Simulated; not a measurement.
System: ZrH₂Br, space group P6_3/mmc, 8 atoms in the cell.

```yaml
crystal:
  lattice:
    - [3.36411, 0.00000, 0.00000]
    - [-1.68206, 2.91341, 0.00000]
    - [0.00000, 0.00000, 10.34769]
  atoms:
    - { symbol: Zr, position: [0.33333, 0.66667, 0.75000] }
    - { symbol: Zr, position: [0.66667, 0.33333, 0.25000] }
    - { symbol: H, position: [0.33333, 0.66667, 0.16669] }
    - { symbol: H, position: [0.66667, 0.33333, 0.66669] }
    - { symbol: H, position: [0.66667, 0.33333, 0.83331] }
    - { symbol: H, position: [0.33333, 0.66667, 0.33331] }
    - { symbol: Br, position: [0.00000, 0.00000, 0.50000] }
    - { symbol: Br, position: [0.00000, 0.00000, 0.00000] }
```

DFT PBE, scalar-relativistic, plane waves, PAW, no spin polarisation, 12×12×4 k mesh, 420 eV cutoff.

What does the calculation give for the electronic structure? The path is Γ–M–K–Γ–A–L–H–A|L–M|H–K.

A metal: 3 bands cross the Fermi level along this path. At M the nearest levels lie 0.40 eV below and 0.72 eV above the Fermi level. The density of states at the Fermi level is about 3.9 per eV and cell (mean within 0.25 eV), or 0.49 per atom. By projected weight, the states within 0.3 eV of the Fermi level are Zr (75 %) and Br (15 %).

The structure is an invented one, so it need not be a known or stable phase.

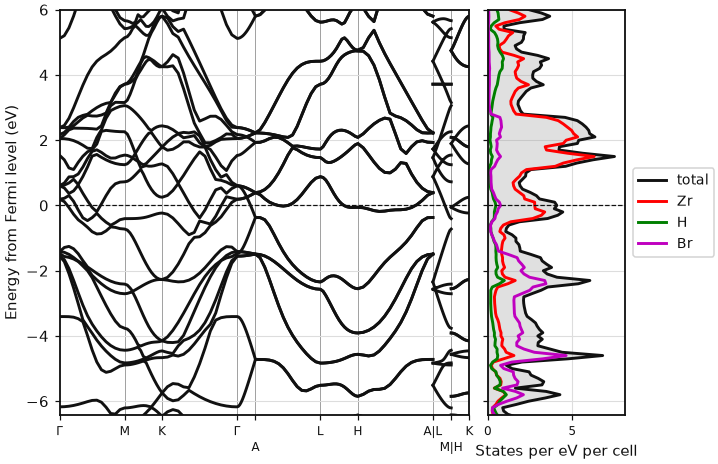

Band structure and density of states. Energies are counted from the Fermi level. The partial curves are projected on Löwdin-orthogonalised atomic shells.

The PBE single point behind this (8 atoms in its input) took 48 s of wall time on one thread of Intel Xeon 6975P-C (Granite Rapids), with a peak memory of 0.62 GiB. Command: `dft run input.yaml --threads 1 --pin off --max-ram 2560MiB --backend cpu --events-out ev --progress --plain --runs-dir out`. The host was shared, so the time is rough. The program was a development build.
